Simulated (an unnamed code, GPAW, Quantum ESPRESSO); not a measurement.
# Bands by layer and vacuum level of bilayer T-TaS2, part 5 of 7

How far below the vacuum do the levels of bilayer T-TaS2 lie, and where along the normal do they sit? The plain 1×1 cell leaves out the charge-density wave that the real sheet forms. Spin–orbit coupling is left out of the bands unless a step names it.

unnamed code, Quantum ESPRESSO 7.5 and GPAW 26.7.0; DFT, PBEsol, plane-wave PAW, default files, scalar-relativistic (the session's first sound run).

So far, work function, upper face (eV): step 3 (relaxing the atoms, PBEsol) 5.12; step 4 (layer-resolved bands, DOS and potential, PBEsol) 5.15; step 6 (Quantum ESPRESSO: planar potential) 5.15.

## Step 8: Quantum ESPRESSO: bands

Level of this step: DFT, PBEsol, plane waves, ultrasoft GBRV pseudopotentials, scalar-relativistic (Quantum ESPRESSO).

The bands are solved at chosen points on the fixed potential, and their plane-wave coefficients give each state's share by layer.

bands.in

```
&control
  calculation = 'bands'
  prefix = 'pes'
  outdir = './tmp'
  pseudo_dir = './pp'
  verbosity = 'high'
/
&system
  ibrav = 0
  nat = 6
  ntyp = 2
  ecutwfc = 40.0
  ecutrho = 200.0
  occupations = 'smearing'
  nbnd = 33
  smearing = 'fd'
  degauss = 0.00147
/
&electrons
  conv_thr = 6e-09
  mixing_beta = 0.3
  electron_maxstep = 120
  mixing_mode = 'local-TF'
  diago_full_acc = .true.
/
ATOMIC_SPECIES
S 32.0600 s_pbesol_v1.4.uspp.F.UPF
Ta 180.9479 ta_pbesol_v1.uspp.F.UPF
CELL_PARAMETERS angstrom
 3.320000000 0.000000000 0.000000000
 -1.660000000 2.875204341 0.000000000
 0.000000000 0.000000000 24.145000000
ATOMIC_POSITIONS crystal
S -0.000000000 -0.000000000 0.681926370
Ta 0.333333333 0.666666667 0.618307918
S 0.666666667 0.333333333 0.555155924
S 0.333333333 0.666666667 0.444844076
Ta 0.666666667 0.333333333 0.381692082
S 0.000000000 0.000000000 0.318073630
K_POINTS crystal
48
 0.33333333 0.33333333 0.00000000 1
 0.31666667 0.31666667 0.00000000 1
 0.30000000 0.30000000 0.00000000 1
 0.28333333 0.28333333 0.00000000 1
 0.26666667 0.26666667 0.00000000 1
 0.25000000 0.25000000 0.00000000 1
 ! [... 40 more points ...]
 0.36666667 0.26666667 0.00000000 1
 0.35000000 0.30000000 0.00000000 1
```

Started as:

```bash
OMP_NUM_THREADS=1 mpirun -n 8 pw.x -nk 8 -in bands.in > bands.out
```

The log of the run:

```text
[banner, memory and clock lines left out]
Program PWSCF v.7.5 starts

          URL

     Atomic positions and unit cell read from directory:
     ./tmp/pes.save/

     Message from routine setup:
     using ibrav=0 with symmetry is DISCOURAGED, use correct ibrav instead

     G-vector sticks info

     bravais-lattice index     =            0
     lattice parameter (alat)  =       6.2739  a.u.
     unit-cell volume          =    1555.3589 (a.u.)^3
     number of atoms/cell      =            6
     number of atomic types    =            2
     number of electrons       =        50.00
     number of Kohn-Sham states=           33
     kinetic-energy cutoff     =      40.0000  Ry
     charge density cutoff     =     200.0000  Ry
     Exchange-correlation= SLA  PW   PSX  PSC
                           (   1   4  10   8   0   0   0)

     celldm(1)=   6.273891  celldm(2)=   0.000000  celldm(3)=   0.000000
     celldm(4)=   0.000000  celldm(5)=   0.000000  celldm(6)=   0.000000

     crystal axes: (cart. coord. in units of alat)
               a(1) = (   1.000000   0.000000   0.000000 )
               a(2) = (  -0.500000   0.866025   0.000000 )
               a(3) = (   0.000000   0.000000   7.272590 )

     reciprocal axes: (cart. coord. in units 2 pi/alat)
               b(1) = (  1.000000  0.577350 -0.000000 )
               b(2) = (  0.000000  1.154701  0.000000 )
               b(3) = (  0.000000 -0.000000  0.137503 )

     PseudoPot. # 1 for S  read from file:
     ./pp/s_pbesol_v1.4.uspp.F.UPF
     Pseudo is Ultrasoft + core correction, Zval =  6.0
     Generated by new atomic code, or converted to UPF format
     Using radial grid of  907 points,  6 beta functions with:
                l(1) =   0
                l(2) =   0
                l(3) =   1
                l(4) =   1
                l(5) =   2
                l(6) =   2
     Q(r) pseudized with  8 coefficients,  rinner =    1.300   1.300   1.300
                                                       1.300   1.300

     PseudoPot. # 2 for Ta read from file:
     ./pp/ta_pbesol_v1.uspp.F.UPF
     Pseudo is Ultrasoft + core correction, Zval = 13.0
     Generated by new atomic code, or converted to UPF format
     Using radial grid of  921 points,  7 beta functions with:
                l(1) =   0
                l(2) =   0
                l(3) =   1
                l(4) =   1
                l(5) =   2
                l(6) =   2
                l(7) =   3
     Q(r) pseudized with  6 coefficients,  rinner =    1.300   1.300   1.300
                                                       1.300   1.300   1.300
                                                       1.300

     atomic species   valence    mass     pseudopotential
     S                 6.00    32.06000     S ( 1.00)
     Ta               13.00   180.94790     Ta( 1.00)

     12 Sym. Ops., with inversion, found

                                    s                        frac. trans.

      isym =  1     identity

 cryst.   s( 1) = (     1          0          0      )
                  (     0          1          0      )
                  (     0          0          1      )

 cart.    s( 1) = (  1.0000000  0.0000000  0.0000000 )
                  (  0.0000000  1.0000000  0.0000000 )
                  (  0.0000000  0.0000000  1.0000000 )

      isym =  2     180 deg rotation - cart. axis [1,0,0]

 cryst.   s( 2) = (     1          0          0      )
                  (    -1         -1          0      )
                  (     0          0         -1      )

 cart.    s( 2) = (  1.0000000 -0.0000000  0.0000000 )
                  (  0.0000000 -1.0000000  0.0000000 )
                  (  0.0000000  0.0000000 -1.0000000 )

      isym =  3     120 deg rotation - cryst. axis [0,0,1]

 cryst.   s( 3) = (     0          1          0      )
                  (    -1         -1          0      )
                  (     0          0          1      )

 cart.    s( 3) = ( -0.5000000 -0.8660254  0.0000000 )
                  (  0.8660254 -0.5000000  0.0000000 )
                  (  0.0000000  0.0000000  1.0000000 )

      isym =  4     120 deg rotation - cryst. axis [0,0,-1]

 cryst.   s( 4) = (    -1         -1          0      )
                  (     1          0          0      )
                  (     0          0          1      )

 cart.    s( 4) = ( -0.5000000  0.8660254  0.0000000 )
                  ( -0.8660254 -0.5000000  0.0000000 )
                  (  0.0000000  0.0000000  1.0000000 )

      isym =  5     180 deg rotation - cryst. axis [0,1,0]

 cryst.   s( 5) = (    -1         -1          0      )
[...]
cart.    s( 5) = ( -0.5000000 -0.8660254  0.0000000 )
[...]
isym =  6     180 deg rotation - cryst. axis [1,1,0]

 cryst.   s( 6) = (     0          1          0      )
[...]
cart.    s( 6) = ( -0.5000000  0.8660254  0.0000000 )
[...]
isym =  7     inversion

 cryst.   s( 7) = (    -1          0          0      )
[...]
cart.    s( 7) = ( -1.0000000 -0.0000000  0.0000000 )
[...]
isym =  8     inv. 180 deg rotation - cart. axis [1,0,0]

 cryst.   s( 8) = (    -1          0          0      )
[...]
cart.    s( 8) = ( -1.0000000  0.0000000  0.0000000 )
[...]
isym =  9     inv. 120 deg rotation - cryst. axis [0,0,1]

 cryst.   s( 9) = (     0         -1          0      )
[...]
cart.    s( 9) = (  0.5000000  0.8660254  0.0000000 )
[...]
isym = 10     inv. 120 deg rotation - cryst. axis [0,0,-1]

 cryst.   s(10) = (     1          1          0      )
[...]
cart.    s(10) = (  0.5000000 -0.8660254  0.0000000 )
[...]
isym = 11     inv. 180 deg rotation - cryst. axis [0,1,0]

 cryst.   s(11) = (     1          1          0      )
                  (     0         -1          0      )
                  (     0          0          1      )

 cart.    s(11) = (  0.5000000  0.8660254  0.0000000 )
                  (  0.8660254 -0.5000000  0.0000000 )
                  (  0.0000000  0.0000000  1.0000000 )

      isym = 12     inv. 180 deg rotation - cryst. axis [1,1,0]

 cryst.   s(12) = (     0         -1          0      )
                  (    -1          0          0      )
                  (     0          0          1      )

 cart.    s(12) = (  0.5000000 -0.8660254  0.0000000 )
                  ( -0.8660254 -0.5000000  0.0000000 )
                  (  0.0000000  0.0000000  1.0000000 )

   Cartesian axes

     site n.     atom                  positions (alat units)
[...]
4        S      tau(   4) = (  0.3333333  0.6666667  0.4448441  )
         5        Ta     tau(   5) = (  0.6666667  0.3333333  0.3816921  )
         6        S      tau(   6) = (  0.0000000  0.0000000  0.3180736  )

     number of k points=    48  Fermi-Dirac smearing, width (Ry)=  0.0015
                       cart. coord. in units 2pi/alat
        k(    1) = (   0.3333333   0.5773503   0.0000000), wk =   0.0416667
        k(    2) = (   0.3166667   0.5484828   0.0000000), wk =   0.0416667
        k(    3) = (   0.3000000   0.5196152   0.0000000), wk =   0.0416667
        k(    4) = (   0.2833333   0.4907477   0.0000000), wk =   0.0416667
        k(    5) = (   0.2666667   0.4618802   0.0000000), wk =   0.0416667
        k(    6) = (   0.2500000   0.4330127   0.0000000), wk =   0.0416667
        k(    7) = (   0.2333333   0.4041452   0.0000000), wk =   0.0416667
        k(    8) = (   0.2166667   0.3752777   0.0000000), wk =   0.0416667
        k(    9) = (   0.2000000   0.3464102   0.0000000), wk =   0.0416667
        k(   10) = (   0.1833333   0.3175426   0.0000000), wk =   0.0416667
        k(   11) = (   0.1666667   0.2886751   0.0000000), wk =   0.0416667
        k(   12) = (   0.1500000   0.2598076   0.0000000), wk =   0.0416667
        k(   13) = (   0.1333333   0.2309401   0.0000000), wk =   0.0416667
        k(   14) = (   0.1166667   0.2020726   0.0000000), wk =   0.0416667
        k(   15) = (   0.1000000   0.1732051   0.0000000), wk =   0.0416667
        k(   16) = (   0.0833333   0.1443376   0.0000000), wk =   0.0416667
[...]
cryst. coord.
[...]
k(   41) = (   0.4666667   0.0666667   0.0000000), wk =   0.0416667
        k(   42) = (   0.4500000   0.1000000   0.0000000), wk =   0.0416667
        k(   43) = (   0.4333333   0.1333333   0.0000000), wk =   0.0416667
        k(   44) = (   0.4166667   0.1666667   0.0000000), wk =   0.0416667
        k(   45) = (   0.4000000   0.2000000   0.0000000), wk =   0.0416667
        k(   46) = (   0.3833333   0.2333333   0.0000000), wk =   0.0416667
        k(   47) = (   0.3666667   0.2666667   0.0000000), wk =   0.0416667
        k(   48) = (   0.3500000   0.3000000   0.0000000), wk =   0.0416667

     Dense  grid:    74347 G-vectors     FFT dimensions: (  30,  30, 216)

     Smooth grid:    53295 G-vectors     FFT dimensions: (  25,  25, 192)

     The potential is recalculated from file :
     ./tmp/pes.save/charge-density

     negative rho (up, down):  1.965E-01 0.000E+00
     Starting wfcs are   42 randomized atomic wfcs

     Band Structure Calculation
     Davidson diagonalization with overlap

     Computing kpt #:     1  of     6 on this pool

     Computing kpt #:     2  of     6 on this pool

     Computing kpt #:     3  of     6 on this pool

     Computing kpt #:     4  of     6 on this pool

     Computing kpt #:     5  of     6 on this pool

     Computing kpt #:     6  of     6 on this pool

     ethr =  1.20E-11,  avg # of iterations = 71.6

     End of band structure calculation

          k = 0.3333 0.5774 0.0000 (  6564 PWs)   bands (ev):

   -66.0818 -66.0818 -32.7299 -32.7299 -32.7291 -32.7290 -32.4916 -32.4916
   -10.2124 -10.2124 -10.0894 -10.0893  -3.0354  -3.0087  -3.0087  -2.7019
    -2.7019  -2.5955  -1.4465  -1.4465  -0.9788  -0.9655  -0.4555  -0.4555
     3.9924   4.1075   4.1075   4.3358   4.3358   4.5204   6.5874   7.1236
     7.1236

          k = 0.3167 0.5485 0.0000 (  6580 PWs)   bands (ev):

   -66.0818 -66.0818 -32.7447 -32.7447 -32.7126 -32.7126 -32.4918 -32.4918
   -10.2501 -10.2072 -10.0879 -10.0834  -3.1880  -3.1208  -2.8787  -2.6612
    -2.6343  -2.5027  -1.5647  -1.3210  -0.9873  -0.9834  -0.5016  -0.3833
     3.8661   3.9402   4.1299   4.3172   4.4739   4.7139   6.4697   7.1024
     7.1890

          k = 0.3000 0.5196 0.0000 (  6584 PWs)   bands (ev):

   -66.0820 -66.0820 -32.7567 -32.7565 -32.6953 -32.6953 -32.4927 -32.4926
   -10.3048 -10.2241 -10.0994 -10.0817  -3.3141  -3.2541  -2.8402  -2.6419
    -2.4377  -2.3005  -1.6607  -1.2089  -1.0176  -1.0126  -0.5212  -0.2942
     3.7365   3.7868   3.9754   4.2106   4.8345   5.0074   6.2436   6.9618
     7.3848

          k = 0.2833 0.4907 0.0000 (  6602 PWs)   bands (ev):

   -66.0824 -66.0824 -32.7645 -32.7645 -32.6781 -32.6779 -32.4942 -32.4941
   -10.3685 -10.2487 -10.1347 -10.1026  -3.3802  -3.3394  -2.8346  -2.6216
    -2.2251  -2.0796  -1.7039  -1.2017  -1.0915  -0.9244  -0.5417  -0.1839
     3.6290   3.6594   3.8235   4.1071   5.1821   5.2780   6.0237   6.7945
     7.5955

          k = 0.2667 0.4619 0.0000 (  6616 PWs)   bands (ev):

[...]
7.7744

          k = 0.2500 0.4330 0.0000 (  6638 PWs)   bands (ev):

[...]
7.8844

          k = 0.2333 0.4041 0.0000 (  6642 PWs)   bands (ev):

[...]
7.8921

          k = 0.2167 0.3753 0.0000 (  6634 PWs)   bands (ev):

[...]
7.7835

          k = 0.2000 0.3464 0.0000 (  6654 PWs)   bands (ev):

[...]
7.5798

          k = 0.1833 0.3175 0.0000 (  6646 PWs)   bands (ev):

[...]
7.3205

          k = 0.1667 0.2887 0.0000 (  6634 PWs)   bands (ev):

[...]
7.0405

          k = 0.1500 0.2598 0.0000 (  6657 PWs)   bands (ev):

[...]
6.7686

          k = 0.1333 0.2309 0.0000 (  6669 PWs)   bands (ev):

[...]
6.5316

          k = 0.1167 0.2021 0.0000 (  6663 PWs)   bands (ev):

[...]
6.4198

          k = 0.1000 0.1732 0.0000 (  6669 PWs)   bands (ev):

[...]
6.3531

          k = 0.0833 0.1443 0.0000 (  6683 PWs)   bands (ev):

[...]
k = 0.4667 0.3464 0.0000 (  6642 PWs)   bands (ev):

[...]
7.2007

          k = 0.4500 0.3753 0.0000 (  6632 PWs)   bands (ev):

[...]
7.3543

          k = 0.4333 0.4041 0.0000 (  6634 PWs)   bands (ev):

[...]
7.5475

          k = 0.4167 0.4330 0.0000 (  6636 PWs)   bands (ev):

[...]
7.7138

          k = 0.4000 0.4619 0.0000 (  6616 PWs)   bands (ev):

[...]
7.7869

          k = 0.3833 0.4907 0.0000 (  6616 PWs)   bands (ev):

[...]
7.7153

          k = 0.3667 0.5196 0.0000 (  6586 PWs)   bands (ev):

   -66.0820 -66.0820 -32.7613 -32.7612 -32.6923 -32.6922 -32.4924 -32.4923
   -10.3178 -10.2553 -10.0628 -10.0453  -3.4578  -3.2799  -2.8263  -2.6296
    -2.3308  -2.3055  -1.5967  -1.3170  -1.0368  -0.8911  -0.5897  -0.2580
     3.3963   3.7331   4.4333   4.5437   4.6960   4.7518   6.3371   6.8623
     7.5239

          k = 0.3500 0.5485 0.0000 (  6580 PWs)   bands (ev):

   -66.0818 -66.0818 -32.7459 -32.7458 -32.7117 -32.7117 -32.4918 -32.4918
   -10.2526 -10.2135 -10.0811 -10.0777  -3.2364  -3.0958  -2.8923  -2.6661
    -2.5891  -2.5104  -1.5480  -1.3476  -0.9877  -0.9653  -0.5213  -0.3687
     3.7222   4.0210   4.2265   4.3535   4.5067   4.6112   6.4932   7.0068
     7.2884

     XML data file, pseudopotentials, collected wavefunctions

```

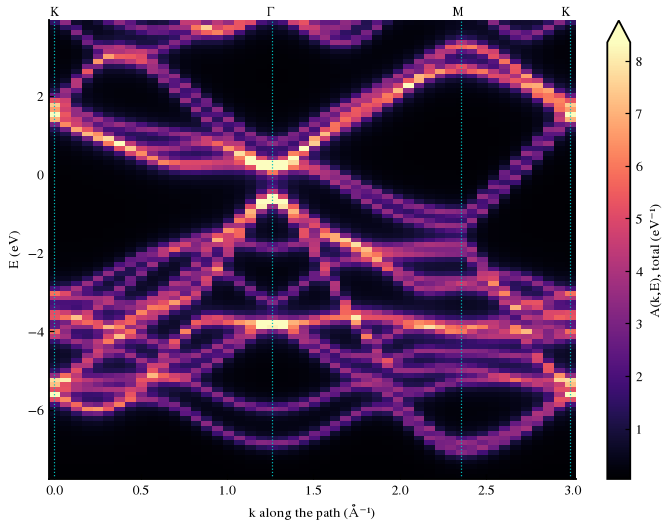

A(k,E), total over k along the path and E. Zero: Fermi level.

Peaks of A(k,E) at the labelled points: for each region the eleven nearest the zero at most, each over 6 % of that point's highest, and the highest may be left out; weight and spread sum the levels within three half widths or 0.3 eV, so near peaks share levels. Peaks of the spectral function, the first 40 of 76 rows:

| point | weight on | E (eV) | A (1/eV) | weight near the peak | rms spread of levels (eV) |
| --- | --- | --- | --- | --- | --- |
| K | total | -5.62 | 10.18 | 3 | 0.013 |
| K | total | -5.3 | 8.853 | 3 | 0.05 |
| K | total | -4.06 | 6.805 | 2 | 0 |
| K | total | -3.58 | 6.896 | 2 | 0.007 |
| K | total | -3.06 | 6.67 | 2 | 0 |
| K | total | 1.5 | 8.934 | 5 | 0.137 |
| K | total | 1.72 | 8.388 | 5 | 0.157 |
| K | top | -5.62 | 2.417 | 0.658 | 0.011 |
| K | top | -5.32 | 3.6 | 1.679 | 0.152 |
| K | top | -4.06 | 2.005 | 0.573 | 0 |
| K | top | -3.58 | 3.238 | 0.975 | 0.007 |
| K | top | -3.06 | 1.611 | 0.463 | 0 |
| K | top | 1.5 | 3.768 | 2.073 | 0.135 |
| K | top | 1.72 | 3.518 | 2.114 | 0.156 |
| K | middle | -5.64 | 5.361 | 1.684 | 0.013 |
| K | middle | -5.22 | 2.448 | 0.686 | 0.017 |
| K | middle | -4.06 | 2.795 | 0.853 | 0 |
| K | middle | -3.58 | 0.421 | 0.05 | 0.007 |
| K | middle | -3.06 | 3.448 | 1.073 | 0 |
| K | middle | 1.46 | 1.44 | 0.854 | 0.146 |
| K | middle | 1.72 | 1.352 | 0.772 | 0.159 |
| Γ | total | -6.86 | 3.246 | 1 | 0 |
| Γ | total | -5.96 | 3.266 | 1 | 0 |
| Γ | total | -3.82 | 12.33 | 4 | 0.019 |
| Γ | total | -3.22 | 3.583 | 1 | 0 |
| Γ | total | -1.88 | 3.36 | 1 | 0 |
| Γ | total | -0.66 | 9.114 | 4 | 0.068 |
| Γ | total | -0.58 | 9.169 | 4 | 0.068 |
| Γ | total | 0.18 | 14.72 | 5 | 0.037 |
| Γ | total | 0.82 | 3.657 | 1 | 0 |
| Γ | top | -6.86 | 1.078 | 0.331 | 0 |
| Γ | top | -5.96 | 1.311 | 0.403 | 0 |
| Γ | top | -3.82 | 4.578 | 1.488 | 0.019 |
| Γ | top | -3.22 | 1.201 | 0.331 | 0 |
| Γ | top | -1.88 | 1.159 | 0.346 | 0 |
| Γ | top | -0.66 | 2.545 | 1.109 | 0.068 |
| Γ | top | -0.58 | 2.603 | 1.109 | 0.068 |
| Γ | top | 0.18 | 6.191 | 2.1 | 0.035 |
| Γ | top | 0.82 | 1.108 | 0.289 | 0 |
| Γ | middle | -6.86 | 1.09 | 0.338 | 0 |

Levels are drawn here with a half width of 0.1 eV, so heights of A(k,E) don't compare between steps with other widths.

(Part 5 of 7 ends here.)

[Logs are printed without paths, hosts, clocks, repeated set-up lines and the standing remarks that a program may print on its own settings, such as how far it seeks lower states.]

[Hosts, paths, dates, database ids (printed as entryN), source tags and the programs' standing remarks are cut or masked in the printed files.]

[Maps of the electrostatic potential energy from the unnamed code leave out the sawtooth potential of an applied field or a dipole correction, so their vacuum need not be flat; work functions include it.]
